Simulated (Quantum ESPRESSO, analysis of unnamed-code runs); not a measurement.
# MgO (Fm-3m):V_O, the line between charges +2/+1 (Quantum ESPRESSO)

How strongly does a change of charge (+2/+1) at V_O couple to the lattice of MgO (Fm-3m)? Model: a cell of 54 host atoms with 1 O taken out.

Method: Quantum ESPRESSO plane-wave DFT, PBEsol, GBRV 1.5 PBEsol potentials; two charge states of a defect supercell and the line between their minima, in Quantum ESPRESSO 7.5.

## (1) The structure

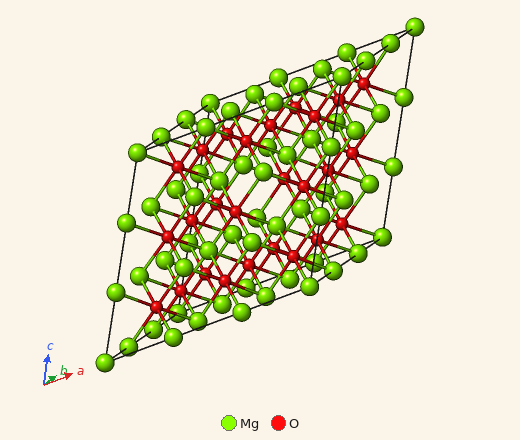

The cell as given, slightly off an axis (magnesium green, oxygen red). Bonds to atoms that aren't drawn are left out. Some periodic images of atoms are drawn too.

The cell holds 53 atoms: 27 Mg and 26 O. Cell: a = 8.941 Å, b = 8.941 Å, c = 8.941 Å, α = 60.0°, β = 60.0°, γ = 60.0°. It derives from MgO. Nearest the centre at fractional (0.500, 0.500, 0.500): Mg34 at 2.08 Å, Mg44 at 2.10 Å, Mg46 at 2.11 Å, Mg32 at 2.11 Å, Mg50 at 2.11 Å, Mg28 at 2.11 Å, O33 at 2.95 Å, O16 at 2.95 Å. The cell carries charge +2.

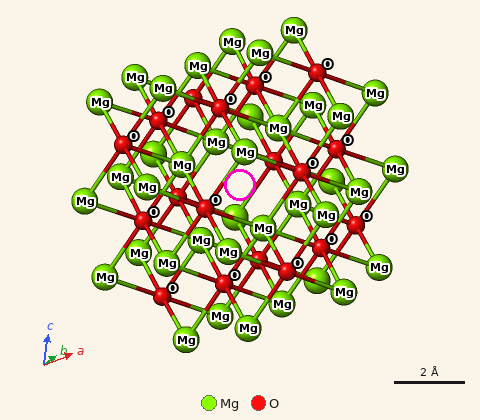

The atoms within 5 Å of the centre. A ring marks the centre wherever it is empty.

The host's cell was relaxed beforehand at this level; the supercell's shortest repeat is 8.9 Å, and it is sampled at the zone centre.

## (2) Relaxation at charge +2

Each charge is relaxed from slightly displaced atoms, without symmetry and at a held total moment; a net charge is offset by a uniform background.

Input file pw.in:

```
&CONTROL
  calculation = 'relax'
  prefix = 'pwscf'
  outdir = './tmp'
  pseudo_dir = './pseudo'
  tprnfor = .true.
  disk_io = 'low'
  nstep = 90
  forc_conv_thr = 0.00047
  etot_conv_thr = 0.0001
/
&SYSTEM
  ibrav = 0
  nat = 53
  ntyp = 2
  ecutwfc = 45
  ecutrho = 360
  nbnd = 220
  occupations = 'smearing'
  smearing = 'fd'
  degauss = 0.00073499
  tot_charge = 2
  nosym = .true.
/
&ELECTRONS
  conv_thr = 5d-08
  electron_maxstep = 100
  mixing_beta = 0.5
/
&IONS
  ion_dynamics = 'bfgs'
/
ATOMIC_SPECIES
Mg    24.3050 mg_pbesol_v1.4.uspp.F.UPF
O     15.9990 o_pbesol_v1.2.uspp.F.UPF
CELL_PARAMETERS angstrom
   0.0000000000    6.3223203595    6.3223203595
   6.3223203595    0.0000000000    6.3223203595
   6.3223203595    6.3223203595    0.0000000000
ATOMIC_POSITIONS crystal
Mg     0.0000277321   -0.0006781370    0.0006810556
O      0.1660074243    0.1649731813    0.1662471814
Mg     0.0009346234   -0.0021024063    0.3355784331
O      0.1684071716    0.1657728928    0.4994216682
Mg    -0.0012635402    0.0011941389    0.6657226280
O      0.1637043838    0.1685432348    0.8331064045
Mg    -0.0014591755    0.3304229066   -0.0016003129
O      0.1657638047    0.5015464493    0.1645624527
Mg    -0.0033932657    0.3307554692    0.3362830967
O      0.1673825837    0.4995529138    0.4991690122
Mg     0.0000876222    0.3309241290    0.6654455525
O      0.1679267276    0.4968240254    0.8345903039
Mg     0.0003953981    0.6648866493    0.0017028581
O      0.1670058790    0.8331454462    0.1665895357
Mg     0.0031555102    0.6667350285    0.3303584694
O      0.1696630524    0.8306201206    0.4990425398
Mg     0.0040382484    0.6644369150    0.6673744999
O      0.1688618592    0.8325063638    0.8313149340
Mg     0.3342884910   -0.0011129732    0.0006650788
O      0.5001134229    0.1649502036    0.1699662057
Mg     0.3326937211    0.0009415625    0.3328737267
O      0.5004883851    0.1657127974    0.4981371948
Mg     0.3320556343   -0.0018624324    0.6706614583
O      0.4993465129    0.1625930449    0.8355216290
Mg     0.3352585338    0.3343904595   -0.0021560183
O      0.4983567822    0.5007687543    0.1675335553
Mg     0.3349297012    0.3307214563    0.3353516101
Mg     0.3339685815    0.3324115516    0.6668679525
O      0.4988987773    0.5010738875    0.8317913798
Mg     0.3360176297    0.6655318533    0.0000823962
O      0.5004183453    0.8321086316    0.1678340865
Mg     0.3327708695    0.6686132324    0.3338829865
O      0.4999399380    0.8293880523    0.5008825766
Mg     0.3343190369    0.6635458429    0.6649585775
O      0.5014816324    0.8298783989    0.8371774907
Mg     0.6682353480   -0.0003989843   -0.0010813509
O      0.8341316226    0.1675350036    0.1653797981
Mg     0.6647297614    0.0017490439    0.3328177945
O      0.8323488067    0.1682676737    0.4984827127
Mg     0.6690662237   -0.0019422584    0.6665733833
O      0.8323855666    0.1673330261    0.8328788577
Mg     0.6681248085    0.3327360459   -0.0041424588
O      0.8347913571    0.4943992809    0.1672172611
Mg     0.6656900737    0.3361581190    0.3323039451
O      0.8328367150    0.5034602821    0.4968504058
Mg     0.6645534058    0.3347967151    0.6686238024
O      0.8336694062    0.5022703754    0.8306836661
Mg     0.6663088927    0.6651423079    0.0002363223
O      0.8340515237    0.8355975986    0.1629170138
Mg     0.6680111103    0.6653538363    0.3342805838
O      0.8331049606    0.8322325318    0.4994532968
Mg     0.6658562668    0.6667654882    0.6665867284
O      0.8359737243    0.8346172711    0.8287786628
K_POINTS gamma
```

Started as:

```
> OMP_NUM_THREADS=1 mpirun -n 4 pw.x -in pw.in > pw.out
```

Output:

```text
[shortened: banners, details of potentials and solvers, and blank lines are left out]
     gamma-point specific algorithms are used
     one sub-group per band group will be used
     scalapack distributed-memory algorithm (size of sub-group:  2*  2 procs)
     bravais-lattice index     =            0
     lattice parameter (alat)  =      16.8963  a.u.
     unit-cell volume          =    3410.7987 (a.u.)^3
     number of atoms/cell      =           53
     number of atomic types    =            2
     number of electrons       =       424.00
     number of Kohn-Sham states=          220
     kinetic-energy cutoff     =      45.0000  Ry
     charge density cutoff     =     360.0000  Ry
     scf convergence threshold =      5.0E-08
     mixing beta               =       0.5000
     number of iterations used =            8  plain     mixing
     energy convergence thresh.=      1.0E-04
     force convergence thresh. =      4.7E-04
     Exchange-correlation= SLA  PW   PSX  PSC
                           (   1   4  10   8   0   0   0)
     nstep                     =           90
     crystal axes: (cart. coord. in units of alat)
               a(1) = (   0.000000   0.707107   0.707107 )
               a(2) = (   0.707107   0.000000   0.707107 )
               a(3) = (   0.707107   0.707107   0.000000 )
     PseudoPot. # 1 for Mg read from file:
     mg_pbesol_v1.4.uspp.F.UPF
     Pseudo is Ultrasoft, Zval = 10.0
[...]
PseudoPot. # 2 for O  read from file:
     o_pbesol_v1.2.uspp.F.UPF
     Pseudo is Ultrasoft + core correction, Zval =  6.0
[...]
atomic species   valence    mass     pseudopotential
     Mg               10.00    24.30500     Mg( 1.00)
     O                 6.00    15.99900     O ( 1.00)
     No symmetry found
     site n.     atom                  positions (alat units)
         1        Mg     tau(   1) = (   0.0000021   0.0005012  -0.0004599  )
         2        O      tau(   2) = (   0.2342082   0.2349395   0.2340386  )
         3        Mg     tau(   3) = (   0.2358032   0.2379507  -0.0008257  )
         4        O      tau(   4) = (   0.4703636   0.4722263   0.2363010  )
[...]
number of k points=     1  Fermi-Dirac smearing, width (Ry)=  0.0007
                       cart. coord. in units 2pi/alat
        k(    1) = (   0.0000000   0.0000000   0.0000000), wk =   2.0000000
     Dense  grid:   196575 G-vectors     FFT dimensions: ( 108, 108, 108)
     Smooth grid:    69672 G-vectors     FFT dimensions: (  75,  75,  75)
     Check: negative core charge=   -0.000002
     starting charge     417.8938, renormalised to     424.0000
     Self-consistent Calculation
     iteration #  1     ecut=    45.00 Ry     beta= 0.50
     total energy              =   -4220.56185222 Ry
     estimated scf accuracy    <      10.39189297 Ry
     iteration #  2     ecut=    45.00 Ry     beta= 0.50
     total energy              =   -4223.25513480 Ry
     estimated scf accuracy    <       3.68576624 Ry
     iteration #  3     ecut=    45.00 Ry     beta= 0.50
     total energy              =   -4223.85230091 Ry
     estimated scf accuracy    <       0.53534371 Ry
[...]
[... 71 further cycles ...]
[...]
estimated scf accuracy    <       0.00000010 Ry
     iteration #  4     ecut=    45.00 Ry     beta= 0.50
     total energy              =   -4224.05837692 Ry
     estimated scf accuracy    <       0.00000001 Ry
     iteration #  5     ecut=    45.00 Ry     beta= 0.50
     total energy              =   -4224.05837692 Ry
     estimated scf accuracy    <          6.8E-10 Ry
     iteration #  6     ecut=    45.00 Ry     beta= 0.50
     End of self-consistent calculation
          k = 0.0000 0.0000 0.0000 (  8631 PWs)   bands (ev):
   -64.5390 -64.5383 -64.5372 -64.5366 -64.5363 -64.5350 -64.2987 -64.2967
   -64.2962 -64.2960 -64.2953 -64.2949 -64.2944 -64.2940 -64.2932 -64.2926
   -64.2921 -64.2916 -64.1044 -64.1042 -64.1017 -64.1013 -64.1013 -64.1012
   -64.1011 -64.1007 -63.8516 -31.5929 -31.5876 -31.5860 -31.5850 -31.5833
[...]
the Fermi energy is     8.9505 ev
!    total energy              =   -4224.05837692 Ry
     estimated scf accuracy    <          7.6E-11 Ry
     smearing contrib. (-TS)   =       0.00000000 Ry
     internal energy E=F+TS    =   -4224.05837692 Ry
     The total energy is F=E-TS. E is the sum of the following terms:
     one-electron contribution =   -2424.06551530 Ry
     hartree contribution      =    1331.04496596 Ry
     xc contribution           =    -641.64391428 Ry
     ewald contribution        =   -2489.39391330 Ry
     convergence has been achieved in   6 iterations
     Forces acting on atoms (cartesian axes, Ry/au):
     atom    1 type  1   force =    -0.00006505    0.00017949   -0.00005887
     atom    2 type  2   force =    -0.00021578    0.00002398    0.00011242
     atom    3 type  1   force =     0.00015636    0.00025708   -0.00000291
     atom    4 type  2   force =     0.00002932    0.00000462   -0.00000789
[...]
Total force =     0.002690     Total SCF correction =     0.000026
     Energy error            =      2.3E-05 Ry
     Gradient error          =      5.7E-04 Ry/Bohr
     number of scf cycles    =  11
     number of bfgs steps    =  10
     energy             old  =   -4224.0583536036 Ry
     energy             new  =   -4224.0583769193 Ry
     CASE: energy            _new < energy            _old
     new trust radius        =       0.0031152862 bohr
     new conv_thr            =       0.0000000005 Ry
ATOMIC_POSITIONS (crystal)
Mg               0.0002990741       -0.0005904152       -0.0003075452
O                0.1664805682        0.1656601621        0.1661455370
Mg               0.0002411219       -0.0005254932        0.3320195474
O                0.1665165518        0.1656631318        0.5009143048
[...]
Check: negative core charge=   -0.000002
     Self-consistent Calculation
     iteration #  1     ecut=    45.00 Ry     beta= 0.50
     total energy              =   -4224.05838922 Ry
     estimated scf accuracy    <       0.00000741 Ry
     iteration #  2     ecut=    45.00 Ry     beta= 0.50
     total energy              =   -4224.05839001 Ry
     estimated scf accuracy    <       0.00000076 Ry
     iteration #  3     ecut=    45.00 Ry     beta= 0.50
     total energy              =   -4224.05839010 Ry
     estimated scf accuracy    <       0.00000011 Ry
     iteration #  4     ecut=    45.00 Ry     beta= 0.50
     total energy              =   -4224.05839012 Ry
     estimated scf accuracy    <       0.00000002 Ry
     iteration #  5     ecut=    45.00 Ry     beta= 0.50
     total energy              =   -4224.05839012 Ry
     estimated scf accuracy    <          2.2E-09 Ry
     iteration #  6     ecut=    45.00 Ry     beta= 0.50
     End of self-consistent calculation
          k = 0.0000 0.0000 0.0000 (  8631 PWs)   bands (ev):
   -64.5361 -64.5352 -64.5349 -64.5345 -64.5337 -64.5334 -64.2985 -64.2962
   -64.2957 -64.2956 -64.2953 -64.2951 -64.2949 -64.2940 -64.2935 -64.2926
   -64.2925 -64.2920 -64.1066 -64.1066 -64.1038 -64.1037 -64.1035 -64.1035
   -64.1034 -64.1032 -63.8489 -31.5905 -31.5841 -31.5839 -31.5836 -31.5803
[...]
the Fermi energy is     8.9492 ev
!    total energy              =   -4224.05839012 Ry
     estimated scf accuracy    <          1.3E-10 Ry
     smearing contrib. (-TS)   =       0.00000000 Ry
     internal energy E=F+TS    =   -4224.05839012 Ry
     The total energy is F=E-TS. E is the sum of the following terms:
     one-electron contribution =   -2423.97399150 Ry
     hartree contribution      =    1330.99913213 Ry
     xc contribution           =    -641.64342803 Ry
     ewald contribution        =   -2489.44010272 Ry
     convergence has been achieved in   6 iterations
     Forces acting on atoms (cartesian axes, Ry/au):
     atom    1 type  1   force =    -0.00004294    0.00006655   -0.00007064
     atom    2 type  2   force =    -0.00004043    0.00015345    0.00019627
     atom    3 type  1   force =     0.00005853    0.00022965   -0.00008327
     atom    4 type  2   force =    -0.00017334   -0.00013356    0.00015421
[...]
Total force =     0.001689     Total SCF correction =     0.000020
     Energy error            =      1.3E-05 Ry
     Gradient error          =      3.6E-04 Ry/Bohr
     bfgs converged in  12 scf cycles and  11 bfgs steps
     (criteria: energy <  1.0E-04 Ry, force <  4.7E-04 Ry/Bohr)
     End of BFGS Geometry Optimization
     Final energy             =   -4224.0583901183 Ry
Begin final coordinates
ATOMIC_POSITIONS (crystal)
Mg               0.0002990741       -0.0005904152       -0.0003075452
O                0.1664805682        0.1656601621        0.1661455370
Mg               0.0002411219       -0.0005254932        0.3320195474
O                0.1665165518        0.1656631318        0.5009143048
[...]
End final coordinates
   JOB DONE.
```

It took 4.4 min on 4 MPI ranks of Arm Neoverse V2, shared host; peak memory 1.4 GiB; 18 min of CPU time.

Relaxation path:

```
step  energy less that of the first step (eV)
   0                                   0.0000
   1                                  -1.3102
   2                                  -2.1443
   3                                  -2.4118
   4                                  -2.4619
   5                                  -2.4855
   6                                  -2.4874
   7                                  -2.4889
   8                                  -2.4896
   9                                  -2.4899
  10                                  -2.4903
  11                                  -2.4904
```

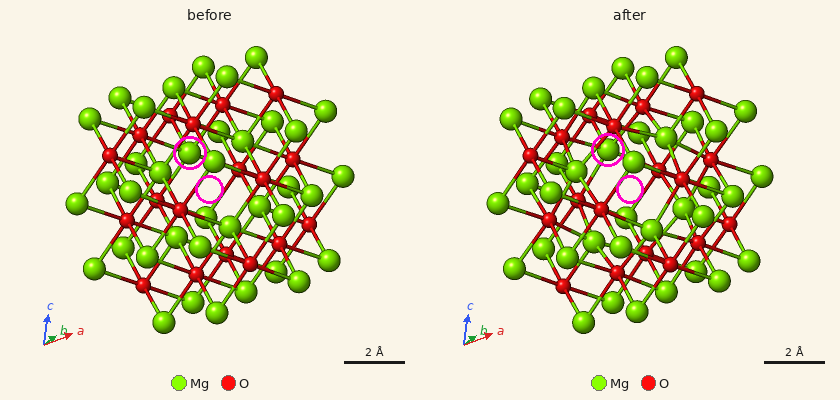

Before and after: the atoms that start within 5 Å of the centre. Mg34, which moves most, is ringed if it is among them. A ring with no atom in it marks the empty centre.

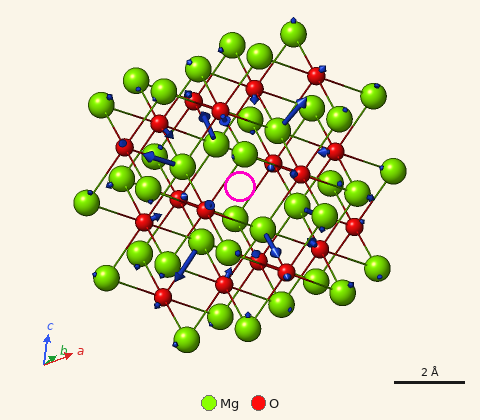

Displacements in the relaxation near the centre, exaggerated; the longest in the cell stands for 0.21 Å. A ring marks the centre wherever it is empty.

The atoms that moved most (Å):

```
atom      dx      dy      dz  length
Mg34   0.211   0.006   0.011   0.211
Mg44  -0.203   0.012  -0.014   0.204
Mg46  -0.027   0.187   0.002   0.189
Mg28  -0.001  -0.004  -0.187   0.187
Mg32  -0.021  -0.185  -0.011   0.186
Mg50  -0.004  -0.014   0.185   0.185
 O24   0.006  -0.051   0.069   0.086
 O43   0.068  -0.013  -0.017   0.071
```

Levels next to the filling edge at the end (bands from 1, the run's own zero):

```
spin  band  energy (eV)  filled by count
both   208        7.227              yes
both   209        7.227              yes
both   210        7.592              yes
both   211        7.592              yes
both   212        7.593              yes
both   213        9.768               no
both   214       12.846               no
both   215       14.631               no
both   216       14.632               no
both   217       14.633               no
```

From the first step to the last the energy fell by 2.490 eV, and the largest move was 0.21 Å (Mg34).

[end of part 1 of 2]

[Logs are printed without paths, hosts, clocks, repeated set-up lines and the standing remarks that a program may print on its own settings, such as how far it seeks lower states.]

[Hosts, paths, dates, database ids (printed as entryN), source tags and the programs' standing remarks are cut or masked in the printed files.]
